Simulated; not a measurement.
## Run report: La2ZnNiO6, single-point calculation (part 1 of 3)

- system: La2ZnNiO6 (R-3, 10 atoms in the cell)
- method: DFT, PBEsol, plane waves, PAW, Ueff = 7 eV on Ni d, spin-polarised

The structure derives from a Materials Project entry. Figures and captions count atoms from 1; the log counts them from 0 in places.

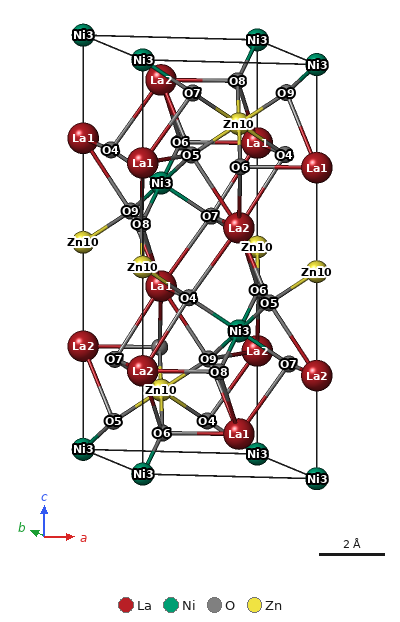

*The structure (ball-and-stick view of the cell 3 times as large as that of the calculation, set on its symmetry axes, seen slightly off an axis; atoms are numbered from 1 in the order of the input). An atom can appear more than once, as a periodic image.*

Input
```yaml
crystal:
  lattice:
    - [2.7568495036, 1.5916678046, 4.3505734196]
    - [-2.7568495036, 1.5916678046, 4.3505734196]
    - [0.0, -3.1833356044, 4.3505734214]
  atoms:
    - { symbol: La, position: [0.7510578689, 0.7510578689, 0.7510578689] }
    - { symbol: La, position: [0.2489421311, 0.2489421311, 0.2489421311] }
    - { symbol: Ni, position: [0.0, 0.0, 0.0], spin: 0.78 }
    - { symbol: O, position: [0.7612978425, 0.3053172641, 0.1800550817], spin: -0.12 }
    - { symbol: O, position: [0.1800550817, 0.7612978425, 0.3053172641], spin: -0.12 }
    - { symbol: O, position: [0.3053172641, 0.1800550817, 0.7612978425], spin: -0.12 }
    - { symbol: O, position: [0.2387021575, 0.6946827359, 0.8199449183], spin: -0.12 }
    - { symbol: O, position: [0.6946827359, 0.8199449183, 0.2387021575], spin: -0.12 }
    - { symbol: O, position: [0.8199449183, 0.2387021575, 0.6946827359], spin: -0.12 }
    - { symbol: Zn, position: [0.5, 0.5, 0.5] }
basis:
  ecutwfc: 420
kpoints:
  mp_grid: { grid: [9, 9, 9] }
hamiltonian:
  xc: pbesol
  hubbard: { sites: [{ species: Ni, l: d, u_eff: 7.0 }] }
scf:
  occupations: { method: gaussian, width: 0.02 }
  lower_state_search: standard
output:
  forces: true
  eigenvalues: true
  stress: true
magnetization:
  spin_polarized: true
```

Command:
```bash
dft run input.yaml --threads 8 --pin off --max-ram 14336MiB --backend cpu --events-out ev --progress --plain --runs-dir out
```

Log
```
La: projections on atomic orbitals take those of the free atom [Kr 4d10] 4f0 5s2 5p6 5d1 6s2, of charge +0.00 (hamiltonian.pseudopotentials.projection_atoms); the dataset's partial waves leave at most 1.9e-5 of an orbital's norm unspanned inside its sphere
Ni: projections on atomic orbitals take those of the free atom [Ne] 3s2 3p6 3d8 4s2, of charge +0.00 (hamiltonian.pseudopotentials.projection_atoms); the dataset's partial waves leave at most 1.6e-6 of an orbital's norm unspanned inside its sphere
O: projections on atomic orbitals take those of the free atom [He] 2s2 2p4, of charge +0.00 (hamiltonian.pseudopotentials.projection_atoms); the dataset's partial waves leave at most 1.9e-8 of an orbital's norm unspanned inside its sphere
Zn: projections on atomic orbitals take those of the free atom [Ar] 3d10 4s2, of charge +0.00 (hamiltonian.pseudopotentials.projection_atoms); the dataset's partial waves leave at most 6.8e-7 of an orbital's norm unspanned inside its sphere
Engine: dft, aarch64-unknown-linux-gnu
Pseudopotentials: kind: paw
Pseudopotential: La, paw, valence charge 11, recommended cutoff 420 eV (normal), La.paw
Pseudopotential: Ni, paw, valence charge 18, recommended cutoff 420 eV (normal), Ni.paw
Pseudopotential: O, paw, valence charge 6, recommended cutoff 420 eV (normal), O.paw
Pseudopotential: Zn, paw, valence charge 12, recommended cutoff 420 eV (normal), Zn.paw
Functional definition: PBEsol
  exchange = pbesol_x
  correlation = pbesol_c
Crystal: 10 atoms, lattice volume = 114.542 Å³
Basis set: ecut = 420 eV, 2211 PW (Γ), exchange–correlation on 80×80×80 points (8 copies of the dense FFT grid, shifted against one another)
Bands: 55, of which v1, the nominal top of the filled ones, is band 44 counted from 1 (43 counted from 0)
Symmetry: 6 space group operations
Space group: R-3 (ITA 148), of the structure as read, at distance tolerance 4.9e-5 Å
Magnetic group: BNS 148.17 (UNI 1247), of the structure as read, at distance tolerance 4.9e-5 Å
k-points: 125 of 729
Non-local potential: La, projectors of the file, l = 0: 3, l = 1: 2, l = 2: 2, l = 3: 3
Non-local potential: Ni, projectors of the file, l = 0: 3, l = 1: 2, l = 2: 3, l = 3: 1
Non-local potential: O, projectors of the file, l = 0: 2, l = 1: 2, l = 2: 1
Non-local potential: Zn, projectors of the file, l = 0: 2, l = 1: 2, l = 2: 3, l = 3: 1
PAW form: soft (Blöchl's): semilocal exchange-correlation on the pseudo side does not see the compensation charge
PAW frozen core: La, regenerated for the run's functional, and the local potential with it (the file was generated under x = pbe(κ = 0.804, μ = 0.2195149727645171), c = pbe(β = 0.06672455060314922))
PAW frozen core: Ni, regenerated for the run's functional, and the local potential with it (the file was generated under x = pbe(κ = 0.804, μ = 0.2195149727645171), c = pbe(β = 0.06672455060314922))
PAW frozen core: O, regenerated for the run's functional, and the local potential with it (the file was generated under x = pbe(κ = 0.804, μ = 0.2195149727645171), c = pbe(β = 0.06672455060314922))
PAW frozen core: Zn, regenerated for the run's functional, and the local potential with it (the file was generated under x = pbe(κ = 0.804, μ = 0.2195149727645171), c = pbe(β = 0.06672455060314922))
PAW one-centre angular grid: La, 590 points (default); XC on 64 Gauss nodes
PAW one-centre angular grid: Ni, 590 points (default); XC on 64 Gauss nodes
PAW one-centre angular grid: O, 110 points (default); XC on 64 Gauss nodes
PAW one-centre angular grid: Zn, 590 points (default); XC on 64 Gauss nodes
Initial density: superposition of atomic densities (chi_scale 0.1, normalization cell, long waves kept (reshape's long-wave potential 0.00 eV rms))
Starting moments: Σ|m| = 1.5 μB on 7 of 10 sites
Initial wavefunctions: pseudopotential atomic-orbital guess
Functional: x = pbesol(κ = 0.804, μ = 0.12345679012345678), c = pbesol(β = 0.046)
```

The run behind this (10 atoms in its input) needed 91 s on 8 threads of Arm Neoverse V1, with a peak memory of 2.3 GiB. The host was shared, and the program was a development build.
